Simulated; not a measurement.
**SrCrO3: band-structure calculation**

System: SrCrO3 (P4/mmm, 10 atoms in the cell).
Method: DFT PBE, scalar-relativistic, plane waves, PAW, spin-polarised.

The structure derives from a Materials Project entry. Figures and captions count atoms from 1; the log counts them from 0 in places.

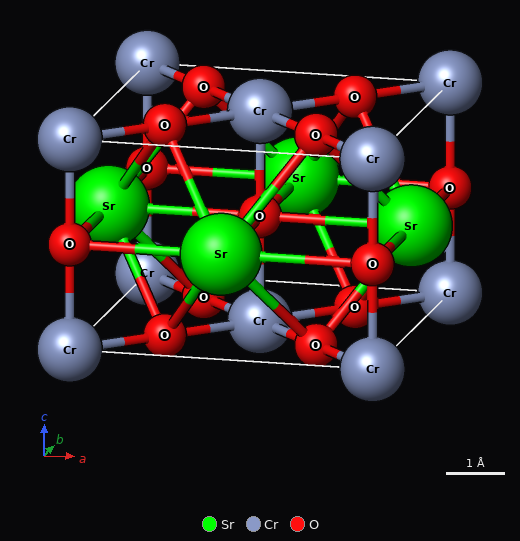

Figure 1. The structure (ball-and-stick view of the cell of the calculation, seen slightly off an axis).

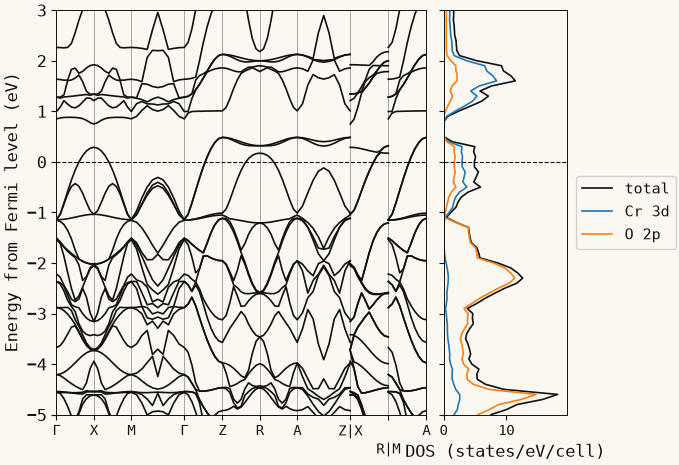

Figure 2. Band structure along Γ–X–M–Γ–Z–R–A–Z|X–R|M–A and density of states (projected on Löwdin-orthogonalised atomic shells), with energies from the Fermi level. Bands cross the Fermi level: a metal at this level of theory.

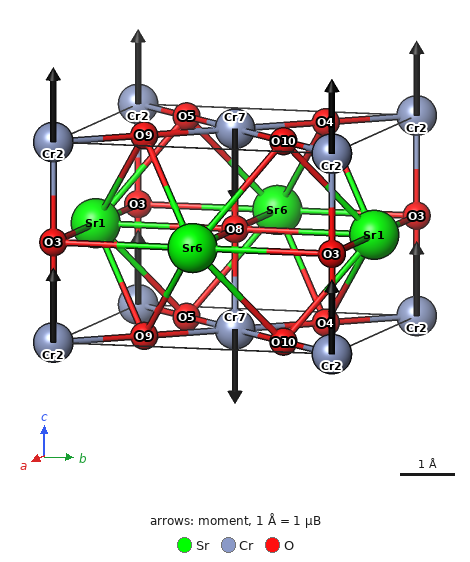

Figure 3. Magnetic moments of the sites as black arrows (ball-and-stick view of the cell of the calculation, seen slightly off an axis; atoms are numbered from 1 in the order of the input); small moments hardly show. The run is collinear, so the axis drawn is arbitrary. Site moments: Cr2 (1.42 μB); Cr7 (−1.42 μB); O3 (−0.05 μB); O8 (0.05 μB). They are counted near the atoms and needn't add up to the moment of the cell.

The input and output of the run follow.

**Input file**
```yaml
crystal:
  lattice:
    - [0.0, 3.8553675425, 3.8553675425]
    - [0.0, -3.8553675425, 3.8553675425]
    - [3.7892883453, 0.0, 0.0]
  atoms:
    - { symbol: Sr, position: [0.5, 0.0, 0.5] }
    - { symbol: Cr, position: [0.0, 0.0, 0.0], spin: 1.56 }
    - { symbol: O, position: [0.0, 0.0, 0.5] }
    - { symbol: O, position: [0.250000123, -0.250000123, 0.0] }
    - { symbol: O, position: [0.250000123, 0.250000123, 0.0] }
    - { symbol: Sr, position: [1.0, 0.5, 0.5] }
    - { symbol: Cr, position: [0.5, 0.5, 0.0], spin: -1.56 }
    - { symbol: O, position: [0.5, 0.5, 0.5] }
    - { symbol: O, position: [0.749999877, 0.250000123, 0.0] }
    - { symbol: O, position: [0.749999877, 0.749999877, 0.0] }
basis:
  ecutwfc: 420
  ecutrho_ratio: 4
kpoints:
  mp_grid: { grid: [6, 6, 8] }
  band_path:
    path:
      - [[0.0, 0.0, 0.0], [-0.5, 0.5, 0.0], [-1.0, 0.0, 0.0], [0.0, 0.0, 0.0], [0.0, 0.0, -0.5], [-0.5, 0.5, -0.5], [-1.0, 0.0, -0.5], [0.0, 0.0, -0.5]]
      - [[-0.5, 0.5, 0.0], [-0.5, 0.5, -0.5]]
      - [[-1.0, 0.0, 0.0], [-1.0, 0.0, -0.5]]
    npoints: 10
hamiltonian:
  xc: pbe
scf:
  occupations: { method: gaussian, width: 0.05 }
  lower_state_search: "off"
  n_extra_bands: 33
output:
  forces: true
  stress: true
  eigenvalues: true
  populations: true
  dos: { projected: true, de: 0.02, nscf_kmesh: { grid: [9, 9, 12] } }
  bader: false
magnetization:
  spin_polarized: true
checkpoint:
  read: start.run
  write: ck
  compress: false
  write_wavefunctions: false
  write_every: 100000
```

Command:
```bash
dft run input.yaml --threads 2 --pin off --max-ram 5120MiB --backend cpu --events-out ev --progress --plain --runs-dir out
```

**Log**
```
Warning: checkpoint.read: spin seed differs: saved a5ee90e2c81c…, current 652458d5931e…; the loaded state replaces the seed-built initial guess (but the starting_ns of a DFT+U solve that opens without the state's occupation matrices), so the run may converge into the producing seed's basin, or, where the symmetry group that follows from this deck's starting moments and starting_ns does not hold the saved magnetisation, lose that magnetisation at its first build. Where atoms have moved since the state was saved, this difference can also decide whether moments are moved with them. A self-consistent run of this deck without the state starts from its starting moments and, under a DFT+U term, its starting_ns
scf.n_extra_bands = 33 over 42 filled bands (N_el = 84.0): the run solves 75 bands
Engine: dft, x86_64-unknown-linux-gnu
Pseudopotentials: kind: paw
Pseudopotential: Sr, paw, valence charge 10, recommended cutoff 420 eV (normal), Sr.paw
Pseudopotential: Cr, paw, valence charge 14, recommended cutoff 420 eV (normal), Cr.paw
Pseudopotential: O, paw, valence charge 6, recommended cutoff 420 eV (normal), O.paw
Functional definition: PBE
  parameter kappa = 0.804
  parameter beta = 0.06672455060314922
  exchange = pbe_x(kappa = kappa, mu = beta*pi^2/3)
  correlation = pbe_c(beta = beta)
Crystal: 10 atoms, lattice volume = 112.647 Å³
Basis set: ecut = 420 eV, 2177 PW (Γ), exchange–correlation on 80×80×54 points (8 copies of the dense FFT grid, shifted against one another)
Bands: 75, of which v1, the nominal top of the filled ones, is band 42 counted from 1 (41 counted from 0)
Symmetry: 16 space group operations
Space group: P4/mmm (ITA 123), of the structure as read, at distance tolerance 4.8e-5 Å
Magnetic group: BNS 123.349 (UNI 1009), of the structure as read, at distance tolerance 4.8e-5 Å
k-points: 50 of 288
Non-local potential: Sr, projectors of the file, l = 0: 3, l = 1: 2, l = 2: 2
Non-local potential: Cr, projectors of the file, l = 0: 3, l = 1: 2, l = 2: 3, l = 3: 1
Non-local potential: O, projectors of the file, l = 0: 2, l = 1: 2, l = 2: 1
PAW form: soft (Blöchl's): semilocal exchange-correlation on the pseudo side does not see the compensation charge
PAW one-centre angular grid: Sr, 110 points (default); XC on 64 Gauss nodes
PAW one-centre angular grid: Cr, 590 points (default); XC on 64 Gauss nodes
PAW one-centre angular grid: O, 110 points (default); XC on 64 Gauss nodes
Initial density: read from a saved state, or passed on in memory by an earlier SCF of this step, an earlier step, the calling program or the single point that the run made first
Stability of the state it starts from, as read at its close in the collinear treatment: not read negative (Ritz values of 1 − χ₀K, real part plus size of imaginary part, from 1.0 to 1.9, by its mixing steps under the symmetry group of the SCF that read it); its run was given moments
Starting moments: Σ|m| = 3.12 μB on 2 of 10 sites; this step starts from the density that it was given
Initial wavefunctions: pseudopotential atomic-orbital guess
Functional: x = pbe(κ = 0.804, μ = 0.2195149727645171), c = pbe(β = 0.06672455060314922)
the translation (0.5, 0.5, 0) carries every atom to within crystal.symmetry.tolerance of an atom of its element with the starting moment reversed, but both spin channels are solved: the run starts from a saved state that isn't shown to keep it, or this solve from the single point that its walk made first
iter 1 solved again at ethr=5.45e-7 eV; its pass at ethr=3.10e-3 eV (dr2=4.58e-4 eV) is discarded
SCF iter   1: F=—  HF=-17257.698733 eV  |F-HF|=—  |Δ(HF+E_count)|=         —  Δρ=4.63e-7 (↑4.63e-7 ↓4.31e-7)  dr2=7.48e-10  dr2_m=3.38e-11  M=0.000 μB ∫|m|=3.740 μB  β_m=0.30  ethr=5.45e-7  ⟨swp⟩=6.5  Hψ=61411  notcnv=0  defer=4
eigensolver tolerance schedule: the retry pair's looser diagonalisation over-reported the residual by 612061.24 of it (diagonalisation noise at an unbounded share of the residual, at the tolerance the schedule requests for it); recorded, not acted on — ethr = c·dr2/N_el stays at c = 1.0e-1
preconditioner: auto → Resta (q_TF=auto, 2.598 Å⁻¹)  ε∞=3.5  [insulator: Δε(μ)=0.068 eV  Ē_g=17.870 eV  σ=0.050 eV  W_gap=0.66  n_scr=38 (ndim 8)  ℏωp=28.0 eV  f_vac=0.000  D(μ)=1.46/eV (n_scr^D=4)  ε∞_Penn≈3.5]
spin=Collinear: Resta preconditioning applied to the charge; magnetization (m = ρ↑ − ρ↓) channel mixes plain (no charge-response kernel on spin).
SCF iter   2: F=—  HF=-17257.698727 eV  |F-HF|=—  |Δ(HF+E_count)|=   5.40e-6  Δρ=3.21e-7 (↑3.21e-7 ↓2.97e-7)  dr2=3.46e-10  dr2_m=3.42e-12  M=0.000 μB ∫|m|=3.740 μB  β_m=0.25  ethr=1.00e-12  ⟨swp⟩=11.2  Hψ=39397  notcnv=0
SCF iter   3: F=-17257.698727 eV  HF=-17257.698727 eV  |F-HF|=8.37e-11  |Δ(HF+E_count)|=  3.64e-11  Δρ=1.90e-7 (↑1.72e-7 ↓1.90e-7)  dr2=1.28e-10  dr2_m=1.94e-12  M=0.000 μB ∫|m|=3.740 μB  ethr=1.00e-12  ⟨swp⟩=1.0  Hψ=15606  notcnv=0
SCF 1 converged in 3 iterations: F = -17257.698727 eV  dr2 = 1.28e-10
  greatest PAW one-centre occupation: 1.000 electrons in one spin orbital (limit 2), on the Cr atom at site 6 (counted from 0), in its partial waves of l = 0
NSCF: frozen V_eff on 93 k-points
the translation (0.5, 0.5, 0) carries every atom to within crystal.symmetry.tolerance of an atom of its element with the starting moment reversed, but both spin channels are solved: the SCF whose density it solves on was not solved under it
NSCF: frozen V_eff on 105 k-points
the translation (0.5, 0.5, 0) carries every atom to within crystal.symmetry.tolerance of an atom of its element with the starting moment reversed, but both spin channels are solved: the SCF whose density it solves on was not solved under it
SCF converged after 3 iterations
Magnetization: 0.0000 μB (42.0000 up, 42.0000 down)
Absolute magnetization: 3.7388 μB (∫|ρ↑−ρ↓|, with the PAW one-centre terms)
Spin contamination: 1.6584 ħ² per cell (⟨S²⟩ above its minimum at these occupations)
Per-site moments (μB) at R_I (Å): [(-1.693556784062782e-8, 1.114944178486084), (1.4188075532629356, 0.7815407212181251), (-0.05231334024266728, 0.7815407212181251), (1.3493064080977313e-7, 0.7951691644172036), (1.3493064085778452e-7, 0.7951691644172036), (-1.6935567601635834e-8, 1.114944178486084), (-1.4188032939696797, 0.7815407212181251), (0.05231314004951265, 0.7815407212181251), (1.3493064078568237e-7, 0.7951691644172036), (1.3493064084633322e-7, 0.7951691644172038)]
Free energy (F): -17257.698727 eV
Harris-Foulkes:  -17257.698727 eV  (|F-HF|=8.37e-11)
Internal energy: -17257.696900 eV  (E = F + TS)
E sigma→0 (E₀):  -17257.697814 eV
Entropy (-TS):   -0.001827 eV (-0.183 meV/atom)
Fermi energy:    11.565209 eV
--- Per-component energies (eV) ---
  E_band       = -521.146923
  E_kinetic    = 2226.044484
  E_local      = -6307.856007  (includes V_loc(G=0)·N_el)
  E_nonlocal   = 844.231233
  E_hartree    = 2364.130055
  E_xc         = -1072.095774
  E_vxc        = -1250.034370  (∫ρ·V_xc dr)
  E_paw        = -8721.063806  (= ΣΔE_a)
  E_vpaw       = -761.808949  (= ΣTr[D̂ρ^β])
  E_aug_tail   = 0.015969  (compensation charges beyond the density's cutoff)
  E_ewald      = -6591.103054
  E_smearing   = -0.001827  (= −TS)
  E_closure    = 0.000000  (closes the sum)
  Σ components = -17257.698727   (vs F -17257.698727, Δ=0.00e0)
--- Forces (eV/Å), atoms counted from 1 ---
  atom   1  Sr     0.00000000     0.00000000     0.00000000
  atom   2  Cr     0.00000000     0.00000000     0.00000000
  atom   3  O      0.00000000     0.00000000     0.00000000
  atom   4  O      0.00000000    -0.00002128     0.00000000
  atom   5  O      0.00000000     0.00000000    -0.00002128
  atom   6  Sr     0.00000000    -0.00000000     0.00000000
  atom   7  Cr     0.00000000     0.00000000    -0.00000000
  atom   8  O      0.00000000     0.00000000    -0.00000000
  atom   9  O      0.00000000     0.00002128     0.00000000
  atom  10  O      0.00000000     0.00000000     0.00002128
  max |Σ_I F_I| component: 6.80e-21 eV/Å
--- Stress (GPa, compression-positive) ---
       -0.004559       0.000000       0.000000
        0.000000       0.000231      -0.000000
        0.000000      -0.000000       0.000231
  P = ⅓ Tr σ = -0.0014 GPa (-0.014 kbar)
--- Band table (eV; the first three rows and the last of 100) ---
  k-point 0 ↑: bands = ["-61.9577", "-60.1120", "-33.3228", "-33.2440", "-33.2440", "-31.5930", "-31.4154", "-31.4154", "-21.9216", "-21.8667", "-7.4311", "-6.8016", "-6.4420", "-6.4420", "-6.1708", "-5.9870", "-3.9502", "-3.9502", "-3.9027", "-3.7680", "-3.5266", "-3.5266", "5.2580", "5.6642", "5.8902", "7.0052", "7.0219", "7.0219", "7.3586", "7.3586", "7.8934", "8.6834", "8.6834", "9.1996", "9.1996", "9.3461", "10.0272", "10.0560", "10.0560", "10.4097", "10.4127", "10.4200", "10.4200", "12.4151", "12.5600", "12.8439", "12.8439", "13.1979", "13.8271", "16.0890", "16.2305", "16.7483", "17.3330", "18.7688", "18.9627", "19.0356", "19.0813", "19.0813", "20.6009", "20.6009", "21.2106", "23.1437", "23.1437", "23.2045", "24.6316", "25.5263", "25.5263", "25.5639", "27.3694", "27.9221", "27.9308", "27.9308", "28.1897", "31.4163", "31.4495"]
  k-point 1 ↑: bands = ["-61.9577", "-60.1120", "-33.3249", "-33.2439", "-33.2439", "-31.5957", "-31.4152", "-31.4152", "-21.9164", "-21.8628", "-7.4046", "-6.7255", "-6.3862", "-6.3862", "-6.2360", "-5.9796", "-3.9395", "-3.9395", "-3.8453", "-3.7945", "-3.6185", "-3.6185", "5.2550", "5.8120", "5.8928", "6.7279", "7.0072", "7.0072", "7.1187", "7.1187", "7.3794", "8.8269", "8.8269", "9.0697", "9.0697", "9.1905", "9.5306", "9.9020", "9.9020", "10.4241", "10.4313", "10.8726", "10.8726", "12.5624", "12.9458", "12.9458", "12.9924", "13.2284", "14.3752", "16.3725", "16.5334", "16.7487", "17.7188", "18.6154", "18.9630", "19.1946", "19.2801", "19.2801", "20.0038", "20.0038", "21.1170", "22.8766", "23.6566", "23.6566", "24.7669", "25.8076", "25.8931", "25.8931", "27.4550", "27.8947", "27.8947", "27.8982", "28.1050", "30.2342", "31.1507"]
  k-point 2 ↑: bands = ["-61.9576", "-60.1119", "-33.3299", "-33.2435", "-33.2435", "-31.6021", "-31.4148", "-31.4148", "-21.9039", "-21.8532", "-7.3768", "-6.5350", "-6.3171", "-6.2354", "-6.2354", "-5.9617", "-4.0242", "-3.9133", "-3.9133", "-3.8550", "-3.8550", "-3.5670", "5.2144", "5.8997", "6.0772", "6.1625", "6.4309", "6.7218", "6.7218", "7.0311", "7.0311", "8.2529", "8.2529", "8.7510", "8.8537", "9.7027", "9.7027", "9.7669", "9.7669", "10.4604", "10.4783", "11.4659", "11.4659", "12.5671", "13.2226", "13.2226", "13.3052", "13.9217", "15.4948", "16.7493", "17.1294", "17.2581", "18.2662", "18.7426", "18.9318", "18.9871", "18.9871", "19.6916", "19.7714", "19.7714", "20.8984", "22.2156", "24.4756", "24.4756", "24.9859", "26.3871", "26.8107", "26.8107", "27.1670", "27.2917", "27.8122", "27.8122", "28.0058", "29.0924", "29.6874"]
  k-point 49 ↓: bands = ["-61.9575", "-60.1118", "-33.3370", "-33.2431", "-33.2431", "-31.6111", "-31.4143", "-31.4143", "-21.8621", "-21.8621", "-6.6486", "-6.5966", "-6.4551", "-6.4509", "-6.4232", "-6.4232", "-3.8063", "-3.8038", "-3.6480", "-3.6318", "-3.5521", "-3.5521", "5.0090", "5.1119", "5.4605", "5.4605", "5.7169", "5.7751", "7.0983", "7.0983", "7.1367", "7.5728", "8.1010", "8.1010", "8.9613", "8.9665", "8.9805", "8.9805", "10.3574", "10.3574", "11.7364", "11.8830", "11.8830", "13.3497", "13.4656", "13.5635", "13.5635", "13.7437", "16.6844", "17.0219", "18.8366", "18.8702", "19.1750", "19.1750", "20.3666", "20.3666", "20.5434", "20.5589", "21.2553", "21.2553", "23.1731", "23.2153", "23.2309", "23.2309", "23.3033", "23.3033", "25.4130", "25.4130", "25.5808", "25.7266", "25.7445", "25.7445", "27.0949", "27.1338", "27.6358"]
--- Löwdin populations: 10 sites ---
  site symbol       q [e]    m [muB]
     0     Sr      8.2444    -0.0000
     1     Cr     12.8944     1.6395
     2      O      6.7972    -0.0593
     3      O      6.8603     0.0000
     4      O      6.8603     0.0000
     5     Sr      8.2444    -0.0000
     6     Cr     12.8944    -1.6395
     7      O      6.7972     0.0593
     8      O      6.8603     0.0000
     9      O      6.8603     0.0000
  spilling = 0.008179 (of n_electrons = 84.000000)
```

**File populations.tsv**
```
# site	symbol	l	j	q_up	q_dn
# orbitals = lowdin
# n_electrons = 84.000000
# spilling = 0.008179
0	Sr	0_4S	-	0.974874	0.974874
0	Sr	0_5S	-	0.159884	0.159884
0	Sr	1_4P	-	2.987466	2.987466
1	Cr	0_3S	-	0.994300	0.994429
1	Cr	0_4S	-	0.217284	0.209733
1	Cr	1_3P	-	2.993283	2.993422
1	Cr	2_3D	-	3.062077	1.429838
2	O	0_2S	-	0.891992	0.893805
2	O	1_2P	-	2.476954	2.534405
3	O	0_2S	-	0.895484	0.895484
3	O	1_2P	-	2.534646	2.534645
4	O	0_2S	-	0.895484	0.895484
4	O	1_2P	-	2.534646	2.534645
5	Sr	0_4S	-	0.974874	0.974874
5	Sr	0_5S	-	0.159884	0.159884
5	Sr	1_4P	-	2.987466	2.987466
6	Cr	0_3S	-	0.994429	0.994300
6	Cr	0_4S	-	0.209733	0.217284
6	Cr	1_3P	-	2.993422	2.993283
6	Cr	2_3D	-	1.429840	3.062074
7	O	0_2S	-	0.893805	0.891992
7	O	1_2P	-	2.534405	2.476954
8	O	0_2S	-	0.895484	0.895484
8	O	1_2P	-	2.534646	2.534645
9	O	0_2S	-	0.895484	0.895484
9	O	1_2P	-	2.534646	2.534645
```

**Results in brief**

- outcome: converged
- space group (tolerance 0.01 Å): P4/mmm (123)
- electrons treated: 84
- free energy: −17257.6987 eV
- Fermi energy: 11.565 eV
- gap on the k-point mesh: none (metallic)
- net moment of the cell: 0.00 μB
- integrated absolute moment: 3.74 μB
- pressure: 0.00 GPa
- largest force (length of the vector): under 0.001 eV/Å
- hardware: 2 threads of Intel Xeon @ 2.50GHz (Skylake/Cascade Lake), 189 GiB of memory available, shared host
- wall time: 2.7 min (CPU time 5.2 min)
- peak memory: 1.3 GiB

The program warns: the state was not tested for a lower one.
